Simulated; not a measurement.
**Si: single-point calculation**

- system: Si (slab, 12 atoms in the cell)
- method: DFT PBEsol, scalar-relativistic, plane waves, PAW, no spin polarisation

The structure derives from an entry of the Crystallography Open Database. It belongs to a series of runs on one base structure; here: the substrate alone at its places in the stack. Figures and captions count atoms from 1; the log counts them from 0 in places.

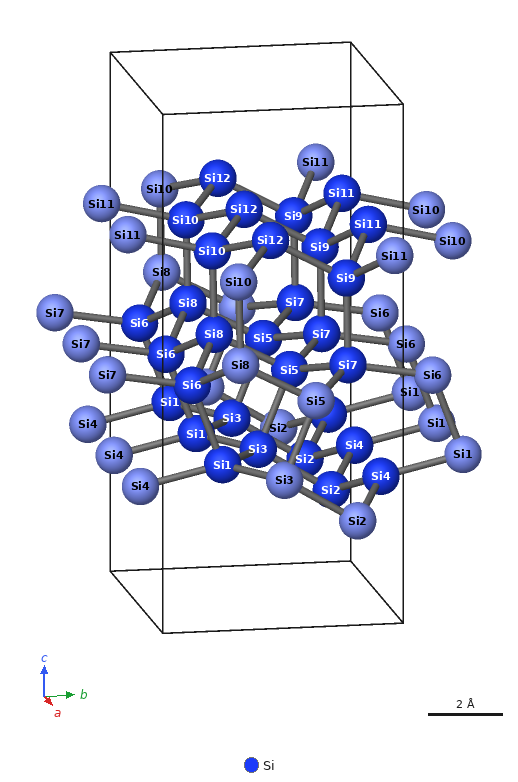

Figure 1. The structure as given in the input (ball-and-stick view of the 2 × 1 repeat of the cell, with the vacuum cut short, seen slightly off an axis; neighbours outside the cell are drawn fainter; atoms are numbered from 1 in the order of the input). An atom can appear more than once, as a periodic image.

The input:
```yaml
crystal:
  lattice:
    - [3.8417168293, 0.0, 0.0]
    - [0.0, 6.6540487366, 0.0]
    - [0.0, 0.0, 32.6862489886]
  atoms:
    - { symbol: Si, position: [-0.0011254937, 0.248568237, 0.2730218439] }
    - { symbol: Si, position: [0.4990791192, 0.7556690578, 0.2339235606] }
    - { symbol: Si, position: [0.498870692, 0.451717571, 0.2711462478] }
    - { symbol: Si, position: [-0.0009275066, -0.0929383573, 0.2573528762] }
    - { symbol: Si, position: [0.4989680591, 0.5826610975, 0.3380032574] }
    - { symbol: Si, position: [-0.00086618, 0.122076156, 0.3418056189] }
    - { symbol: Si, position: [-0.0010371301, 0.770236858, 0.3538201723] }
    - { symbol: Si, position: [0.499131218, 0.2688976589, 0.3708529257] }
    - { symbol: Si, position: [-0.0010488372, 0.7634071581, 0.4278276464] }
    - { symbol: Si, position: [0.498846291, 0.2606903288, 0.4420188419] }
    - { symbol: Si, position: [0.4989650873, 0.9097424266, 0.4590140201] }
    - { symbol: Si, position: [-0.0011243411, 0.4479868395, 0.4626264994] }
basis:
  ecutwfc: 420
kpoints:
  mp_grid: { grid: [9, 5, 1] }
hamiltonian:
  xc: pbesol
scf:
  occupations: { method: gaussian, width: 0.1 }
output:
  forces: true
  stress: true
  eigenvalues: true
  write_density: true
  write_potential: true
  elf: true
  volumetric_format: npy
efield:
  axis: 3
  dipole_correction: true
  ramp_width: 0.04
```

Command:
```bash
dft run input.yaml --threads 4 --pin off --max-ram 10240MiB --backend cpu --events-out ev --progress --plain --runs-dir out
```

Log:
```
Engine: dft, x86_64-unknown-linux-gnu
Pseudopotentials: kind: paw
Pseudopotential: Si, paw, valence charge 4, recommended cutoff 420 eV (normal), Si.paw
Functional definition: PBEsol
  exchange = pbesol_x
  correlation = pbesol_c
Crystal: 12 atoms, lattice volume = 835.558 Å³
Basis set: ecut = 420 eV, 16247 PW (Γ), exchange–correlation on 54×90×450 points (8 copies of the dense FFT grid, shifted against one another)
Bands: 36, of which v1, the nominal top of the filled ones, is band 24 counted from 1 (23 counted from 0)
Symmetry: 1 space group operations
Space group: P1 (ITA 1), of the structure as read, at distance tolerance 9.4e-5 Å
k-points: 23 of 45 (time reversal used)
Non-local potential: Si, projectors of the file, l = 0: 2, l = 1: 2, l = 2: 2
PAW form: soft (Blöchl's): semilocal exchange-correlation on the pseudo side does not see the compensation charge
PAW frozen core: Si, regenerated for the run's functional, and the local potential with it (the file was generated under x = pbe(κ = 0.804, μ = 0.2195149727645171), c = pbe(β = 0.06672455060314922))
PAW one-centre angular grid: Si, 110 points (default); XC on 64 Gauss nodes
Initial density: superposition of atomic densities (neutral atoms: chi_scale 0, normalization atom), corrected by the library's trained network
Initial wavefunctions: pseudopotential atomic-orbital guess
Functional: x = pbesol(κ = 0.804, μ = 0.12345679012345678), c = pbesol(β = 0.046)
SCF iter   1: F=—  HF=-7453.120729 eV  |F-HF|=—  |Δ(HF+E_count)|=         —  Δρ=3.30e-3  dr2=1.01e0  ethr=1.77e-3  p=-0.088 e·Å  D=-1.90e-2 V/Å  ΔV_dip=0.62 eV  dr2_dipole=3.17e-1  V_vac-E_F(+/−)=5.12/4.50 eV  ⟨swp⟩=11.2  Hψ=5838  notcnv=0  defer=3
efield: sawtooth ramp at fractional position 0.8283 (placed from the atoms, in the widest stretch of the axis that holds none; the zero of the levels goes with the place), width 0.0400; the density the first Hamiltonian is built on has a dipole p = -0.088 e·Å; the dipole correction subtracts the counter field D = -1.90e-2 V/Å, which shifts the + side's vacuum level by +0.62 eV against the − side's; the planar-averaged density in the ramp window peaks in size at 4.8e-7 e/Å³
preconditioner: auto → LDOS  [metal: Δε(μ)=0.003 eV  Ē_g=7.311 eV  σ=0.100 eV  W_gap=0.02  n_scr=56 (ndim 8)  ℏωp=8.9 eV  f_vac=0.647  D(μ)=5.39/eV (n_scr^D=20)  β→1.0]
SCF iter   2: F=—  HF=-7453.070930 eV  |F-HF|=—  |Δ(HF+E_count)|=   4.98e-2  Δρ=1.22e-3  dr2=7.31e-2  ethr=1.77e-3  p=-0.037 e·Å  D=-7.95e-3 V/Å  ΔV_dip=0.26 eV  dr2_dipole=4.07e-3  V_vac-E_F(+/−)=5.02/4.76 eV  ⟨swp⟩=1.0  Hψ=1012  notcnv=0  defer=10
SCF iter   3: F=—  HF=-7453.066486 eV  |F-HF|=—  |Δ(HF+E_count)|=   4.44e-3  Δρ=8.09e-4  dr2=3.12e-2  ethr=1.52e-4  p=-0.042 e·Å  D=-9.16e-3 V/Å  ΔV_dip=0.30 eV  dr2_dipole=6.86e-3  V_vac-E_F(+/−)=5.00/4.71 eV  ⟨swp⟩=2.3  Hψ=1087  notcnv=0  defer=73
SCF iter   4: F=—  HF=-7453.063656 eV  |F-HF|=—  |Δ(HF+E_count)|=   2.83e-3  Δρ=2.64e-4  dr2=3.27e-3  ethr=6.49e-5  p=-0.033 e·Å  D=-7.17e-3 V/Å  ΔV_dip=0.23 eV  dr2_dipole=2.00e-4  V_vac-E_F(+/−)=4.98/4.75 eV  ⟨swp⟩=2.7  Hψ=1152  notcnv=0  defer=73
SCF iter   5: F=—  HF=-7453.063334 eV  |F-HF|=—  |Δ(HF+E_count)|=   3.22e-4  Δρ=1.26e-4  dr2=6.71e-4  ethr=6.80e-6  p=-0.032 e·Å  D=-6.90e-3 V/Å  ΔV_dip=0.23 eV  dr2_dipole=5.76e-5  V_vac-E_F(+/−)=4.97/4.74 eV  ⟨swp⟩=2.4  Hψ=1155  notcnv=0  defer=73
SCF iter   6: F=—  HF=-7453.063261 eV  |F-HF|=—  |Δ(HF+E_count)|=   7.34e-5  Δρ=4.12e-5  dr2=4.01e-5  ethr=1.40e-6  p=-0.031 e·Å  D=-6.72e-3 V/Å  ΔV_dip=0.22 eV  dr2_dipole=3.30e-6  V_vac-E_F(+/−)=4.96/4.74 eV  ⟨swp⟩=2.4  Hψ=1146  notcnv=0  defer=73
SCF iter   7: F=—  HF=-7453.063138 eV  |F-HF|=—  |Δ(HF+E_count)|=   1.23e-4  Δρ=1.49e-5  dr2=7.90e-6  ethr=8.35e-8  p=-0.031 e·Å  D=-6.62e-3 V/Å  ΔV_dip=0.22 eV  dr2_dipole=3.09e-9  V_vac-E_F(+/−)=4.96/4.74 eV  ⟨swp⟩=2.0  Hψ=1302  notcnv=0  defer=68
SCF iter   8: F=—  HF=-7453.063138 eV  |F-HF|=—  |Δ(HF+E_count)|=   3.26e-7  Δρ=5.28e-6  dr2=7.26e-7  ethr=1.65e-8  p=-0.031 e·Å  D=-6.63e-3 V/Å  ΔV_dip=0.22 eV  dr2_dipole=2.72e-8  V_vac-E_F(+/−)=4.96/4.74 eV  ⟨swp⟩=2.0  Hψ=1066  notcnv=0  defer=68
SCF iter   9: F=-7453.063138 eV  HF=-7453.063138 eV  |F-HF|=2.95e-8  |Δ(HF+E_count)|=   2.65e-7  Δρ=1.94e-6  dr2=8.06e-8  ethr=2.08e-10  p=-0.031 e·Å  D=-6.61e-3 V/Å  ΔV_dip=0.22 eV  dr2_dipole=2.25e-9  V_vac-E_F(+/−)=4.96/4.74 eV  ⟨swp⟩=25.4  Hψ=8578  notcnv=0
SCF 1 converged in 9 iterations: F = -7453.063138 eV  dr2 = 8.06e-8
  greatest PAW one-centre occupation: 0.667 electrons in one spin orbital (limit 2), on the Si atom at site 1 (counted from 0), in its partial waves of l = 0
WARN: The input density's exchange-correlation potential varies sharply where the density is thin. Do not read a vacuum level from v_tot or v_xc, or from such a field of the output density. On a cell that repeats whose density bears no net charge and no dipole along the vacuum's axis use v_es (v_loc + v_h of the components); under efield.dipole_correction with no amplitude use v_es + v_field, which holds any external_charges[].barrier, or the levels of the report's work_function block, which leave it out; under a non-zero efield.amplitude the vacuum is tilted and has no level; on a cell that repeats and bears such a dipole with no correction it is tilted too, and efield.dipole_correction with no amplitude gives each side of its ramp a level where efield: is served; in a cell that repeats whose density bears a net charge (total_charge, or a fill off its count) it is curved and has none; of a slab under crystal.periodic whose density bears no net charge use v_es, which has a level on each side, short of where the two are joined; of another it falls or rises all the way out and has none; of a slab beside external_charges read slab_vacuum_level instead, which it has where they leave it neutral. The grid or the basis barely resolves most such structure, and the values can differ between equally converged runs; as a rule a tighter scf.convergence.dr2_threshold does not remove it. Where the density itself ripples (under the LDA too) a higher basis.ecutwfc lessens it. The files hold the spikes' plane waves up to the density's cutoff. Files: v_tot and the like, and their columns of v_z.tsv (output.write_potential); v_xc and the like, and their columns of v_comp_z.tsv (output.write_potential_components); where files of the output density stand in their place, no point of their own thin density is over the threshold below, and this is of outcome.potential() and, of a run that writes arrays (npy), the arrays of these names. Measured: with its Gaussian average of σ = 0.25 Å subtracted twice, the exchange-correlation potential is over 0.1 eV at 4 of the grid points where the equally averaged density (valence and model cores) is under 1e-3 e/Å³, and 0.105 eV at the most among them, at an averaged density of 9.9e-8 e/Å³. See output.write_potential in the manual, Limitations
SCF converged after 9 iterations
Free energy (F): -7453.063138 eV
Harris-Foulkes:  -7453.063138 eV  (|F-HF|=2.95e-8)
Internal energy: -7453.034596 eV  (E = F + TS)
E sigma→0 (E₀):  -7453.048867 eV
Entropy (-TS):   -0.028542 eV (-2.379 meV/atom)
Fermi energy:    -1.689843 eV
Dipole field:    D = -0.006583 V/Å  (p = -0.030398 e·Å, saw-weighted, corrected)
Work function:   Φ+ = 4.9599 eV   Φ− = 4.7448 eV
Levels:          The Fermi level and band energies are counted from a zero that moves with the ramp; work functions are not
--- Per-component energies (eV) ---
  E_band       = -311.505561
  E_kinetic    = 472.568363
  E_local      = -23475.875456  (includes V_loc(G=0)·N_el)
  E_nonlocal   = 311.742399
  E_hartree    = 11480.716856
  E_xc         = -650.170617
  E_vxc        = -553.793584  (∫ρ·V_xc dr)
  E_paw        = -5985.227602  (= ΣΔE_a)
  E_vpaw       = -27.623265  (= ΣTr[D̂ρ^β])
  E_aug_tail   = 0.000076  (compensation charges beyond the density's cutoff)
  E_efield     = 0.000100  (sawtooth field / dipole correction)
  E_vefield    = 0.045054  (∫n·V_field dr)
  E_ewald      = 10392.832558
  E_core_change = 0.378728  (= ΣΔE_core)
  E_smearing   = -0.028542  (= −TS)
  E_closure    = 0.000000  (closes the sum)
  Σ components = -7453.063138   (vs F -7453.063138, Δ=0.00e0)
--- Forces (eV/Å), atoms counted from 1 ---
  atom   1  Si     0.00066079     0.01119229    -0.00086935
  atom   2  Si    -0.00079799    -0.11901407     0.00141007
  atom   3  Si     0.00060086    -0.02837567    -0.07036845
  atom   4  Si     0.00009863     0.10811876     0.07996160
  atom   5  Si    -0.00023319     0.27247064    -0.02307734
  atom   6  Si    -0.00101200    -0.12548655    -0.03094118
  atom   7  Si     0.00062844    -0.01926579     0.04005999
  atom   8  Si     0.00029589    -0.15627082     0.01020565
  atom   9  Si     0.00028876    -0.12861489     0.52830893
  atom  10  Si     0.00071203     0.12336954     1.15621595
  atom  11  Si    -0.00062094     0.20102523    -0.82381479
  atom  12  Si    -0.00062139    -0.13913095    -0.86708689
  max |Σ_I F_I| component: 1.77e-5 eV/Å
--- Stress (GPa, compression-positive) ---
       -0.431428       0.000044      -0.000281
        0.000044      -0.989053       0.045061
       -0.000281       0.045061      -0.257188
  P = ⅓ Tr σ = -0.5592 GPa (-5.592 kbar)
--- Band table (eV; the first three rows and the last of 23) ---
  k-point 0: bands = ["-13.5479", "-12.4698", "-11.5706", "-11.0279", "-10.4825", "-10.1281", "-9.1124", "-8.1404", "-7.9636", "-7.1810", "-5.3041", "-4.7138", "-4.4726", "-4.2415", "-3.6246", "-3.5264", "-3.0258", "-2.7437", "-2.6954", "-2.6165", "-2.3645", "-1.9890", "-1.6779", "-1.6702", "-1.4912", "-0.9259", "-0.2993", "0.0070", "0.4540", "0.6067", "0.6429", "0.8216", "0.9000", "1.2091", "1.5655", "1.6428"]
  k-point 1: bands = ["-13.4374", "-12.3580", "-11.7108", "-11.4065", "-10.7935", "-9.9940", "-8.9423", "-7.9080", "-7.3169", "-6.8503", "-5.6470", "-4.8062", "-4.3783", "-4.3219", "-3.6195", "-3.5395", "-3.3587", "-3.0721", "-2.8553", "-2.8251", "-2.4422", "-2.4260", "-1.9919", "-1.8260", "-1.3628", "-0.8772", "-0.1842", "0.0895", "0.3710", "0.7393", "0.8241", "1.0835", "1.1613", "1.3245", "1.6038", "1.8321"]
  k-point 2: bands = ["-13.1397", "-12.3880", "-12.0224", "-11.5181", "-11.0514", "-10.4883", "-8.0440", "-7.3948", "-6.6134", "-6.2147", "-5.7927", "-5.2664", "-4.8219", "-4.4246", "-4.1295", "-3.8036", "-3.5287", "-3.4169", "-3.2727", "-2.8902", "-2.6552", "-2.5424", "-2.1721", "-2.0144", "-1.2531", "-0.6434", "-0.2602", "0.1385", "0.3573", "0.6013", "0.7986", "1.1355", "1.3853", "1.7446", "1.9277", "2.2237"]
  k-point 22: bands = ["-11.8414", "-11.1674", "-10.8028", "-10.3164", "-9.8390", "-9.2682", "-9.0618", "-8.5398", "-8.1786", "-7.8956", "-7.7415", "-7.0335", "-5.9988", "-5.2685", "-5.0327", "-4.8144", "-4.6855", "-4.5282", "-4.1921", "-3.7885", "-3.7109", "-3.3787", "-2.2280", "-1.9366", "-1.6393", "-1.1165", "-0.0650", "0.1385", "0.7898", "0.9303", "1.1668", "1.3580", "1.6661", "1.7494", "2.0308", "2.3288"]
```

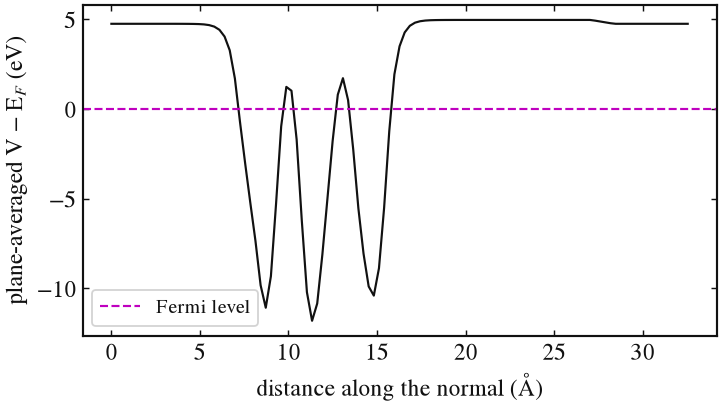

Figure 2. Plane average of the electrostatic potential energy of an electron across the cell, from the Fermi level. The vacuum level lies 4.96 eV above the Fermi level on the upper side and 4.74 eV on the lower.

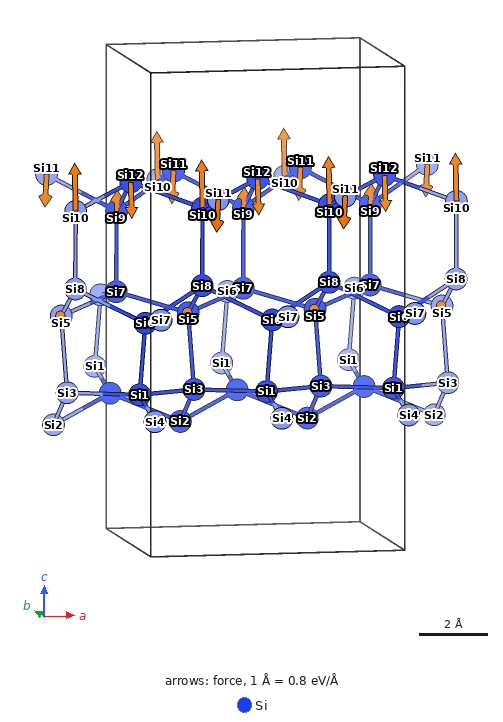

Figure 3. Forces on the atoms as orange arrows (ball-and-stick view of the 2 × 1 repeat of the cell, with the vacuum cut short, seen slightly off an axis; neighbours outside the cell are drawn fainter; atoms are numbered from 1 in the order of the input); the smallest are left out. The largest act on Si10 (1.16 eV/Å); Si12 (0.88 eV/Å); Si11 (0.85 eV/Å); Si9 (0.54 eV/Å). The geometry is not a stationary point of this energy.

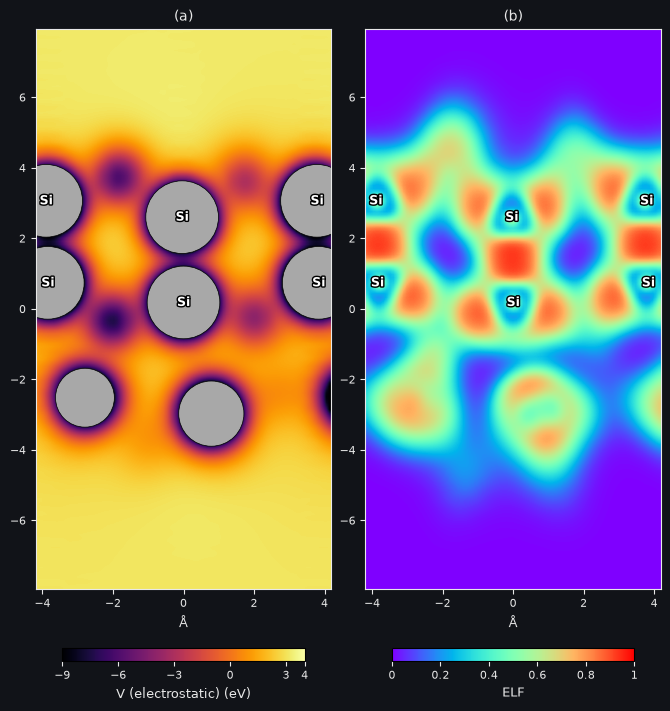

Figure 4. (a) electrostatic potential energy of an electron; (b) ELF on the (11̄0) plane of the calculation cell, a cut from vacuum to vacuum. Grey discs, where drawn, cover atomic cores. Atoms in the plane: Si. Si–Si (2.33 Å): the ELF peaks at about 0.90 between the atoms, as expected for localised, shared-pair bonding. Si–Si (2.33 Å): the ELF peaks at about 0.90 between the atoms (localised, shared-pair bonding). Si–Si (2.42 Å): the ELF peaks at about 0.95 between the atoms, as expected for localised, shared-pair bonding. The fields are those of the smooth PAW valence density.

Key numbers:

- outcome: converged
- electrons treated: 48
- free energy: −7453.0631 eV
- work function, top face: 4.96 eV
- work function, bottom face: 4.74 eV
- Fermi energy: −1.690 eV
- gap on the k-point mesh: none (metallic)
- work function (upper face): 4.96 eV
- largest force (length of the vector): 1.163 eV/Å
- hardware: 4 threads of Intel Xeon (Sapphire Rapids), 32 GiB of memory available, shared host
- wall time: 17 s (CPU time 67 s)
- peak memory: 1.4 GiB

Notes:

Warnings of the run: the exchange-correlation potential is rough where the density is thin.
